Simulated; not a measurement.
# Run report: LuWO4, molecular dynamics (part 1 of 7)

LuWO4 (disordered cell, 18 atoms in the cell), computed with DFT PBEsol, scalar-relativistic, plane waves, PAW, spin-polarised.

The structure derives from a Materials Project entry. It belongs to a series of runs on one base structure; here: melt, thermostat set to 2805 K.

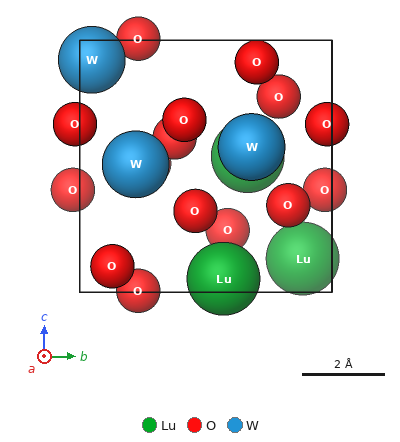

Figure 1. The input geometry (spheres-only view of the cell of the calculation, along the a axis). An atom can appear more than once, as a periodic image.

**The input**
```yaml
crystal:
  lattice:
    - [6.2205268712, 0.0, 0.0]
    - [0.0, 6.2205268712, 0.0]
    - [0.0, 0.0, 6.2205268712]
  atoms:
    - { symbol: Lu, position: [0.6109725235, 0.5696134867, 0.0543420207] }
    - { symbol: Lu, position: [0.1180676517, 0.8835550611, 0.1342067991] }
    - { symbol: Lu, position: [0.3094245937, 0.6659603094, 0.5407008232] }
    - { symbol: O, position: [0.1629580614, 0.2748966503, 0.5108908081] }
    - { symbol: O, position: [0.8734962669, 0.1291493497, 0.1036859117] }
    - { symbol: O, position: [0.2894192144, -0.0276801312, 0.4067579889] }
    - { symbol: O, position: [0.5214304298, 0.3760372792, 0.6149393901] }
    - { symbol: O, position: [0.7686953371, 0.4584830287, 0.323195453] }
    - { symbol: O, position: [0.5407537126, 0.7888654935, 0.7769690735] }
    - { symbol: O, position: [0.4570960079, 0.2317628442, 1.0064581553] }
    - { symbol: O, position: [0.8587193835, -0.0193512547, 0.6672613246] }
    - { symbol: O, position: [0.675512555, 0.8268540763, 0.3457004599] }
    - { symbol: O, position: [0.9129729873, 0.4146809512, 0.6845214382] }
    - { symbol: O, position: [0.1960457732, 0.5863442238, 0.2469167053] }
    - { symbol: O, position: [0.8969909005, 0.702015294, 0.9128456669] }
    - { symbol: W, position: [0.7437252657, 0.2211693685, 0.5079257859], spin: 0.4 }
    - { symbol: W, position: [0.6592648959, 0.0473665665, 0.9227512587], spin: 0.4 }
    - { symbol: W, position: [0.8160808731, 0.6809900653, 0.576701793], spin: 0.4 }
basis:
  ecutwfc: 420
kpoints:
  mp_grid: { grid: [1, 1, 1] }
hamiltonian:
  xc: pbesol
scf:
  occupations: { method: gaussian, width: 0.1 }
  lower_state_search: "off"
  convergence: { dr2_threshold: 1.0e-06 }
output:
  forces: true
  stress: true
  eigenvalues: true
  populations: true
magnetization:
  spin_polarized: true
md:
  timestep: 2.0
  n_steps: 240
  ensemble: nvt_langevin
  friction: 0.04
  temperature: 2805
  initial_velocities: maxwell_boltzmann
  seed: 904891
```

Launched with:
```bash
dft run input.yaml --threads 8 --pin off --max-ram 14336MiB --backend cpu --events-out ev --progress --plain --runs-dir out
```

**The program's output**
```
Warning: md: disabling space-group detection — thermal motion breaks the input geometry's symmetry, so no spatial operation reduces the k-mesh or symmetrises the density; time reversal is kept, so that k and −k are solved as one point where they differ and the mesh holds both, and exact exchange and, on two spinor components, a DFT+U term hold to it where the run has them: on two components no moment then forms, and a state that bears one, which a typed moment (crystal.atoms[].spin; refused beside efield: under a hybrid functional) reaches, can lie lower, under hf by electronvolts; crystal.symmetry.detect: false (a key that needs symmetry detection or time reversal refuses this as the deck is read) with time_reversal: false beside it drops time reversal too
Warning: scf.convergence.dr2_threshold = 1e-6 eV is looser than this run's default, which is 1e-7 eV or tighter. The error in the forces grows as the threshold's square root, so leave the key out unless less accurate forces are enough
Warning: output.stress: scf.convergence.dr2_threshold = 1e-6 eV is looser than the 1.8e-9 eV advised for a printed stress (1e-10 eV for each atom of the cell: 18). What an SCF threshold leaves in a stress goes as its square root, and in the free energy as the threshold itself, and one threshold admits the most on a small cell: of the crystals measured, under no hybrid functional and no lock of the moments, on runs that ended without the residual-converged pass, on stresses that held no estimate of that error, the worst erred by over 100 MPa in a component at 1e-7 eV an atom and by under 5 at 1e-10. Set scf.convergence.dr2_threshold to 1.8e-9 eV or tighter. The threshold is an SCF's pass mark: one that does not reach it within its budget of iterations ends unconverged, or closes short of it on a stop that the run arms, and scf.convergence.dr2_threshold's page says what that costs each kind of run
Lu: projections on atomic orbitals take those of the free atom [Kr 4d10] 4f14 5s2 5p6 5d1 6s2, of charge +0.00 (hamiltonian.pseudopotentials.projection_atoms); the dataset's partial waves leave at most 5.1e-5 of an orbital's norm unspanned inside its sphere
Engine: dft, aarch64-unknown-linux-gnu
Pseudopotentials: kind: paw
Pseudopotential: Lu, paw, valence charge 25, recommended cutoff 420 eV (normal), Lu.paw
Pseudopotential: O, paw, valence charge 6, recommended cutoff 420 eV (normal), O.paw
Pseudopotential: W, paw, valence charge 14, recommended cutoff 420 eV (normal), W.paw
Functional definition: PBEsol
  exchange = pbesol_x
  correlation = pbesol_c
Crystal: 18 atoms, lattice volume = 240.703 Å³
Basis set: ecut = 420 eV, 4729 PW (Γ), exchange–correlation on 90×90×90 points (8 copies of the dense FFT grid, shifted against one another)
Bands: 115, of which v1, the nominal top of the filled ones, is band 95 counted from 1 (94 counted from 0)
Symmetry: 1 space group operations
k-points: 1
Non-local potential: Lu, projectors of the file, l = 0: 3, l = 1: 2, l = 2: 2, l = 3: 3
Non-local potential: O, projectors of the file, l = 0: 2, l = 1: 2, l = 2: 1
Non-local potential: W, projectors of the file, l = 0: 3, l = 1: 2, l = 2: 2, l = 3: 1
PAW form: soft (Blöchl's): semilocal exchange-correlation on the pseudo side does not see the compensation charge
PAW frozen core: Lu, regenerated for the run's functional, and the local potential with it (the file was generated under x = pbe(κ = 0.804, μ = 0.2195149727645171), c = pbe(β = 0.06672455060314922))
PAW frozen core: O, regenerated for the run's functional, and the local potential with it (the file was generated under x = pbe(κ = 0.804, μ = 0.2195149727645171), c = pbe(β = 0.06672455060314922))
PAW frozen core: W, regenerated for the run's functional, and the local potential with it (the file was generated under x = pbe(κ = 0.804, μ = 0.2195149727645171), c = pbe(β = 0.06672455060314922))
PAW one-centre angular grid: Lu, 590 points (default); XC on 64 Gauss nodes
PAW one-centre angular grid: O, 110 points (default); XC on 64 Gauss nodes
PAW one-centre angular grid: W, 590 points (default); XC on 64 Gauss nodes
Initial density: superposition of atomic densities (chi_scale 0.1, normalization cell, long waves kept (reshape's long-wave potential 0.37 eV rms))
Starting moments: Σ|m| = 1.2 μB on 3 of 18 sites
Initial wavefunctions: pseudopotential atomic-orbital guess
Functional: x = pbesol(κ = 0.804, μ = 0.12345679012345678), c = pbesol(β = 0.046)
SCF iter   1: F=—  HF=-81380.889961 eV  |F-HF|=—  |Δ(HF+E_count)|=         —  Δρ=1.13e-1 (↑1.13e-1 ↓1.09e-1)  dr2=3.58e2  dr2_m=1.65e-1  M=0.093 μB ∫|m|=0.234 μB  β_m=0.30  ethr=3.10e-3  ⟨swp⟩=6.0  Hψ=1165  notcnv=0
preconditioner: auto → Kerker (q_TF=auto, 2.621 Å⁻¹)  [metal: Δε(μ)=0.016 eV  Ē_g=12.099 eV  σ=0.100 eV  W_gap=0.09  n_scr=80 (ndim 8)  ℏωp=28.4 eV  f_vac=0.058  D(μ)=11.96/eV (n_scr^D=92)]
spin=Collinear: Kerker preconditioning applied to the charge; magnetization (m = ρ↑ − ρ↓) channel mixes plain (no charge-response kernel on spin).
SCF iter   2: F=—  HF=-81355.919391 eV  |F-HF|=—  |Δ(HF+E_count)|=    2.50e1  Δρ=6.84e-2 (↑6.84e-2 ↓6.47e-2)  dr2=1.01e2  dr2_m=7.35e-2  M=0.308 μB ∫|m|=0.393 μB  β_m=0.30  ethr=3.10e-3  ⟨swp⟩=4.0  Hψ=596  notcnv=0  defer=20
SCF iter   3: F=—  HF=-81345.731440 eV  |F-HF|=—  |Δ(HF+E_count)|=    1.02e1  Δρ=4.31e-2 (↑4.31e-2 ↓4.10e-2)  dr2=5.30e1  dr2_m=3.72e-2  M=0.278 μB ∫|m|=0.384 μB  β_m=0.30  ethr=3.10e-3  ⟨swp⟩=4.0  Hψ=435  notcnv=0  defer=24
SCF iter   4: F=—  HF=-81337.265340 eV  |F-HF|=—  |Δ(HF+E_count)|=    8.47e0  Δρ=3.23e-2 (↑3.15e-2 ↓3.23e-2)  dr2=1.91e1  dr2_m=1.68e-2  M=0.289 μB ∫|m|=0.368 μB  β_m=0.30  ethr=3.10e-3  ⟨swp⟩=5.0  Hψ=490  notcnv=0  defer=28
SCF iter   5: F=—  HF=-81336.040981 eV  |F-HF|=—  |Δ(HF+E_count)|=    1.22e0  Δρ=1.68e-2 (↑1.67e-2 ↓1.68e-2)  dr2=5.72e0  dr2_m=1.45e-2  M=0.085 μB ∫|m|=0.187 μB  β_m=0.30  ethr=3.10e-3  ⟨swp⟩=3.0  Hψ=398  notcnv=0  defer=30
SCF iter   6: F=—  HF=-81335.907124 eV  |F-HF|=—  |Δ(HF+E_count)|=   1.34e-1  Δρ=3.04e-2 (↑2.99e-2 ↓3.04e-2)  dr2=1.28e1  dr2_m=5.31e-3  M=0.214 μB ∫|m|=0.270 μB  β_m=0.30  ethr=3.03e-3  ⟨swp⟩=4.0  Hψ=474  notcnv=0  defer=30
SCF iter   7: F=—  HF=-81335.301491 eV  |F-HF|=—  |Δ(HF+E_count)|=   6.06e-1  Δρ=1.11e-2 (↑1.11e-2 ↓1.02e-2)  dr2=2.12e0  dr2_m=4.30e-3  M=0.136 μB ∫|m|=0.193 μB  β_m=0.30  ethr=3.03e-3  ⟨swp⟩=3.0  Hψ=290  notcnv=0  defer=30
SCF iter   8: F=—  HF=-81335.150633 eV  |F-HF|=—  |Δ(HF+E_count)|=   1.51e-1  Δρ=7.86e-3 (↑7.86e-3 ↓7.04e-3)  dr2=8.05e-1  dr2_m=2.49e-3  M=0.238 μB ∫|m|=0.273 μB  β_m=0.30  ethr=1.12e-3  ⟨swp⟩=2.0  Hψ=398  notcnv=0  defer=30
SCF iter   9: F=—  HF=-81335.045444 eV  |F-HF|=—  |Δ(HF+E_count)|=   1.05e-1  Δρ=4.02e-3 (↑3.88e-3 ↓4.02e-3)  dr2=1.16e-1  dr2_m=2.93e-3  M=0.339 μB ∫|m|=0.365 μB  β_m=0.30  ethr=4.26e-4  ⟨swp⟩=2.0  Hψ=466  notcnv=0  defer=30
SCF iter  10: F=—  HF=-81335.051003 eV  |F-HF|=—  |Δ(HF+E_count)|=   5.56e-3  Δρ=4.25e-3 (↑4.25e-3 ↓2.38e-3)  dr2=1.34e-1  dr2_m=6.98e-3  M=0.403 μB ∫|m|=0.424 μB  β_m=0.30  ethr=6.13e-5  ⟨swp⟩=2.0  Hψ=378  notcnv=0  defer=30
SCF iter  11: F=—  HF=-81335.059972 eV  |F-HF|=—  |Δ(HF+E_count)|=   8.97e-3  Δρ=3.90e-3 (↑2.27e-3 ↓3.90e-3)  dr2=6.26e-2  dr2_m=9.01e-3  M=0.531 μB ∫|m|=0.551 μB  β_m=0.30  ethr=6.13e-5  ⟨swp⟩=2.0  Hψ=270  notcnv=0  defer=30
Mixer restart at iter 11: flushing history
spin-set hold released at iteration 11 (site moments contracting): the magnetisation degrees of freedom join the quasi-Newton model from the next iteration; the mixer history was flushed
SCF iter  12: F=—  HF=-81335.070271 eV  |F-HF|=—  |Δ(HF+E_count)|=   1.03e-2  Δρ=6.16e-3 (↑6.16e-3 ↓2.83e-3)  dr2=9.30e-2  dr2_m=3.64e-2  M=0.685 μB ∫|m|=0.703 μB  β_m=0.43  ethr=3.31e-5  ⟨swp⟩=2.0  Hψ=245  notcnv=0  defer=30
SCF iter  13: F=—  HF=-81335.088064 eV  |F-HF|=—  |Δ(HF+E_count)|=   1.78e-2  Δρ=5.12e-3 (↑2.40e-3 ↓5.12e-3)  dr2=1.11e-1  dr2_m=1.56e-2  M=0.783 μB ∫|m|=0.815 μB  β_m=0.28  ethr=3.31e-5  ⟨swp⟩=2.0  Hψ=323  notcnv=0  defer=30
SCF iter  14: F=—  HF=-81335.104553 eV  |F-HF|=—  |Δ(HF+E_count)|=   1.65e-2  Δρ=6.64e-3 (↑6.64e-3 ↓3.35e-3)  dr2=6.39e-2  dr2_m=5.10e-2  M=0.964 μB ∫|m|=1.005 μB  β_m=0.41  ethr=3.31e-5  ⟨swp⟩=2.0  Hψ=329  notcnv=0  defer=30
SCF iter  15: F=—  HF=-81335.133210 eV  |F-HF|=—  |Δ(HF+E_count)|=   2.87e-2  Δρ=9.21e-3 (↑9.21e-3 ↓1.72e-3)  dr2=2.38e-1  dr2_m=5.76e-2  M=0.997 μB ∫|m|=1.072 μB  β_m=0.27  ethr=3.31e-5  ⟨swp⟩=2.0  Hψ=384  notcnv=0  defer=30  recentre
SCF iter  16: F=—  HF=-81335.116672 eV  |F-HF|=—  |Δ(HF+E_count)|=   1.65e-2  Δρ=6.21e-3 (↑6.21e-3 ↓2.67e-3)  dr2=8.60e-2  dr2_m=3.78e-2  M=0.951 μB ∫|m|=1.014 μB  β_m=0.09  ethr=3.31e-5  ⟨swp⟩=2.0  Hψ=263  notcnv=0  defer=30
SCF iter  17: F=—  HF=-81335.125544 eV  |F-HF|=—  |Δ(HF+E_count)|=   8.87e-3  Δρ=2.65e-3 (↑2.65e-3 ↓1.91e-3)  dr2=2.18e-2  dr2_m=9.09e-3  M=0.965 μB ∫|m|=1.063 μB  β_m=0.29  ethr=3.31e-5  ⟨swp⟩=2.0  Hψ=393  notcnv=0  defer=30
SCF iter  18: F=—  HF=-81335.153079 eV  |F-HF|=—  |Δ(HF+E_count)|=   2.75e-2  Δρ=2.08e-2 (↑4.57e-3 ↓2.08e-2)  dr2=1.28e0  dr2_m=2.54e-1  M=2.047 μB ∫|m|=2.201 μB  β_m=0.21  ethr=1.15e-5  ⟨swp⟩=4.0  Hψ=454  notcnv=0  defer=30  recentre
SCF iter  19: F=—  HF=-81335.153995 eV  |F-HF|=—  |Δ(HF+E_count)|=   9.15e-4  Δρ=2.13e-2 (↑4.80e-3 ↓2.13e-2)  dr2=1.36e0  dr2_m=2.66e-1  M=2.070 μB ∫|m|=2.225 μB  β_m=0.18  ethr=1.15e-5  ⟨swp⟩=1.0  Hψ=233  notcnv=0  defer=30
SCF iter  20: F=—  HF=-81335.176609 eV  |F-HF|=—  |Δ(HF+E_count)|=   2.26e-2  Δρ=2.65e-2 (↑5.92e-3 ↓2.65e-2)  dr2=2.18e0  dr2_m=4.01e-1  M=2.289 μB ∫|m|=2.445 μB  β_m=0.15  ethr=1.15e-5  ⟨swp⟩=2.0  Hψ=384  notcnv=0  defer=30
SCF iter  21: F=—  HF=-81335.135222 eV  |F-HF|=—  |Δ(HF+E_count)|=   4.14e-2  Δρ=1.46e-2 (↑3.76e-3 ↓1.46e-2)  dr2=5.52e-1  dr2_m=1.40e-1  M=1.863 μB ∫|m|=2.036 μB  β_m=0.20  ethr=1.15e-5  ⟨swp⟩=2.5  Hψ=364  notcnv=0  defer=30
SCF iter  22: F=—  HF=-81335.133820 eV  |F-HF|=—  |Δ(HF+E_count)|=   1.40e-3  Δρ=2.63e-3 (↑2.63e-3 ↓2.12e-3)  dr2=1.65e-2  dr2_m=7.46e-3  M=1.291 μB ∫|m|=1.502 μB  β_m=0.35  ethr=1.15e-5  ⟨swp⟩=3.0  Hψ=375  notcnv=0  defer=30
SCF iter  23: F=—  HF=-81335.137791 eV  |F-HF|=—  |Δ(HF+E_count)|=   3.97e-3  Δρ=2.59e-3 (↑1.19e-3 ↓2.59e-3)  dr2=2.61e-2  dr2_m=5.42e-3  M=1.326 μB ∫|m|=1.516 μB  β_m=0.43  ethr=8.71e-6  ⟨swp⟩=2.0  Hψ=423  notcnv=0  defer=30
SCF iter  24: F=—  HF=-81335.138620 eV  |F-HF|=—  |Δ(HF+E_count)|=   8.29e-4  Δρ=8.67e-4 (↑6.03e-4 ↓8.67e-4)  dr2=4.40e-3  dr2_m=8.11e-4  M=1.268 μB ∫|m|=1.469 μB  β_m=0.57  ethr=8.71e-6  ⟨swp⟩=2.0  Hψ=321  notcnv=0  defer=30
SCF iter  25: F=—  HF=-81335.139865 eV  |F-HF|=—  |Δ(HF+E_count)|=   1.24e-3  Δρ=1.31e-3 (↑7.47e-4 ↓1.31e-3)  dr2=5.53e-3  dr2_m=1.56e-3  M=1.337 μB ∫|m|=1.549 μB  β_m=0.49  ethr=2.33e-6  ⟨swp⟩=2.0  Hψ=356  notcnv=0  defer=30
SCF iter  26: F=—  HF=-81335.141474 eV  |F-HF|=—  |Δ(HF+E_count)|=   1.61e-3  Δρ=2.92e-3 (↑8.73e-4 ↓2.92e-3)  dr2=2.86e-2  dr2_m=5.29e-3  M=1.474 μB ∫|m|=1.694 μB  β_m=0.17  ethr=2.33e-6  ⟨swp⟩=2.0  Hψ=380  notcnv=0  defer=30  recentre
SCF iter  27: F=—  HF=-81335.140111 eV  |F-HF|=—  |Δ(HF+E_count)|=   1.36e-3  Δρ=9.39e-4 (↑5.86e-4 ↓9.39e-4)  dr2=2.61e-3  dr2_m=1.02e-3  M=1.375 μB ∫|m|=1.596 μB  β_m=0.58  ethr=2.33e-6  ⟨swp⟩=2.0  Hψ=262  notcnv=0  defer=30
SCF iter  28: F=—  HF=-81335.141860 eV  |F-HF|=—  |Δ(HF+E_count)|=   1.75e-3  Δρ=1.91e-3 (↑8.07e-4 ↓1.91e-3)  dr2=9.79e-3  dr2_m=3.03e-3  M=1.536 μB ∫|m|=1.773 μB  β_m=0.49  ethr=1.38e-6  ⟨swp⟩=3.0  Hψ=444  notcnv=0  defer=30  recentre
SCF iter  29: F=—  HF=-81335.141600 eV  |F-HF|=—  |Δ(HF+E_count)|=   2.59e-4  Δρ=1.07e-3 (↑8.01e-4 ↓1.07e-3)  dr2=2.19e-3  dr2_m=1.55e-3  M=1.498 μB ∫|m|=1.734 μB  β_m=0.89  ethr=1.38e-6  ⟨swp⟩=2.0  Hψ=327  notcnv=0  defer=30
SCF iter  30: F=—  HF=-81335.142675 eV  |F-HF|=—  |Δ(HF+E_count)|=   1.07e-3  Δρ=1.73e-3 (↑7.75e-4 ↓1.73e-3)  dr2=7.15e-3  dr2_m=2.56e-3  M=1.572 μB ∫|m|=1.812 μB  β_m=0.13  ethr=1.16e-6  ⟨swp⟩=2.0  Hψ=420  notcnv=0  defer=30  recentre
SCF iter  31: F=—  HF=-81335.141985 eV  |F-HF|=—  |Δ(HF+E_count)|=   6.90e-4  Δρ=7.53e-4 (↑6.96e-4 ↓7.53e-4)  dr2=8.57e-4  dr2_m=1.03e-3  M=1.518 μB ∫|m|=1.759 μB  β_m=0.97  ethr=1.16e-6  ⟨swp⟩=2.0  Hψ=277  notcnv=0  defer=30
SCF iter  32: F=—  HF=-81335.143900 eV  |F-HF|=—  |Δ(HF+E_count)|=   1.92e-3  Δρ=1.67e-3 (↑5.26e-4 ↓1.67e-3)  dr2=1.04e-2  dr2_m=1.77e-3  M=1.673 μB ∫|m|=1.925 μB  β_m=0.32  ethr=4.53e-7  ⟨swp⟩=3.0  Hψ=506  notcnv=0  defer=30  recentre
SCF iter  33: F=—  HF=-81335.143280 eV  |F-HF|=—  |Δ(HF+E_count)|=   6.19e-4  Δρ=3.57e-4 (↑3.25e-4 ↓3.57e-4)  dr2=3.34e-4  dr2_m=2.08e-4  M=1.620 μB ∫|m|=1.878 μB  β_m=0.82  ethr=4.53e-7  ⟨swp⟩=2.0  Hψ=417  notcnv=0  defer=30
SCF iter  34: F=—  HF=-81335.142216 eV  |F-HF|=—  |Δ(HF+E_count)|=   1.06e-3  Δρ=2.27e-3 (↑2.27e-3 ↓2.42e-4)  dr2=1.86e-2  dr2_m=2.63e-3  M=1.817 μB ∫|m|=2.108 μB  β_m=0.82  ethr=1.77e-7  ⟨swp⟩=4.5  Hψ=571  notcnv=0  defer=30
SCF iter  35: F=—  HF=-81335.143010 eV  |F-HF|=—  |Δ(HF+E_count)|=   7.94e-4  Δρ=1.17e-3 (↑1.17e-3 ↓2.66e-4)  dr2=3.53e-3  dr2_m=8.43e-4  M=1.743 μB ∫|m|=2.027 μB  β_m=0.59  ethr=1.77e-7  ⟨swp⟩=3.0  Hψ=482  notcnv=0  defer=30
SCF iter  36: F=—  HF=-81335.143527 eV  |F-HF|=—  |Δ(HF+E_count)|=   5.17e-4  Δρ=4.11e-4 (↑4.11e-4 ↓1.14e-4)  dr2=5.45e-4  dr2_m=1.14e-4  M=1.621 μB ∫|m|=1.888 μB  β_m=0.95  ethr=1.77e-7  ⟨swp⟩=3.5  Hψ=524  notcnv=0  defer=30
SCF iter  37: F=—  HF=-81335.143623 eV  |F-HF|=—  |Δ(HF+E_count)|=   9.60e-5  Δρ=1.14e-4 (↑1.14e-4 ↓7.67e-5)  dr2=8.82e-5  dr2_m=5.55e-6  M=1.655 μB ∫|m|=1.927 μB  β_m=0.79  ethr=1.77e-7  ⟨swp⟩=2.5  Hψ=381  notcnv=0  defer=30
SCF iter  38: F=—  HF=-81335.143602 eV  |F-HF|=—  |Δ(HF+E_count)|=   2.03e-5  Δρ=9.24e-5 (↑6.68e-5 ↓9.24e-5)  dr2=1.26e-5  dr2_m=9.81e-6  M=1.665 μB ∫|m|=1.940 μB  β_m=0.78  ethr=4.67e-8  ⟨swp⟩=2.5  Hψ=418  notcnv=0  defer=30
SCF iter  39: F=—  HF=-81335.143611 eV  |F-HF|=—  |Δ(HF+E_count)|=   8.55e-6  Δρ=5.56e-5 (↑2.75e-5 ↓5.56e-5)  dr2=1.67e-5  dr2_m=1.50e-6  M=1.658 μB ∫|m|=1.931 μB  β_m=0.77  ethr=6.68e-9  ⟨swp⟩=3.0  Hψ=507  notcnv=0  defer=30
SCF iter  40: F=—  HF=-81335.143610 eV  |F-HF|=—  |Δ(HF+E_count)|=   1.48e-6  Δρ=5.92e-5 (↑5.92e-5 ↓4.88e-5)  dr2=7.62e-6  dr2_m=4.34e-6  M=1.656 μB ∫|m|=1.928 μB  β_m=0.78  ethr=6.68e-9  ⟨swp⟩=2.5  Hψ=370  notcnv=0  defer=30
SCF iter  41: F=—  HF=-81335.143611 eV  |F-HF|=—  |Δ(HF+E_count)|=   1.73e-6  Δρ=1.37e-5 (↑1.05e-5 ↓1.37e-5)  dr2=1.27e-6  dr2_m=9.86e-8  M=1.660 μB ∫|m|=1.933 μB  β_m=0.72  ethr=4.03e-9  ⟨swp⟩=3.0  Hψ=410  notcnv=0  defer=30
SCF iter  42: F=—  HF=-81335.143611 eV  |F-HF|=—  |Δ(HF+E_count)|=   1.69e-7  Δρ=2.52e-5 (↑1.24e-5 ↓2.52e-5)  dr2=4.11e-6  dr2_m=3.18e-7  M=1.661 μB ∫|m|=1.934 μB  β_m=0.77  ethr=5.29e-10  ⟨swp⟩=18.5  Hψ=1919  notcnv=0  recentre
```

The PBEsol dynamics run behind this (18 atoms in its input) took 7.2 min (wall time) on 8 threads of Arm Neoverse V1, with a peak memory of 0.58 GiB. The host was shared, and the program was a development build.
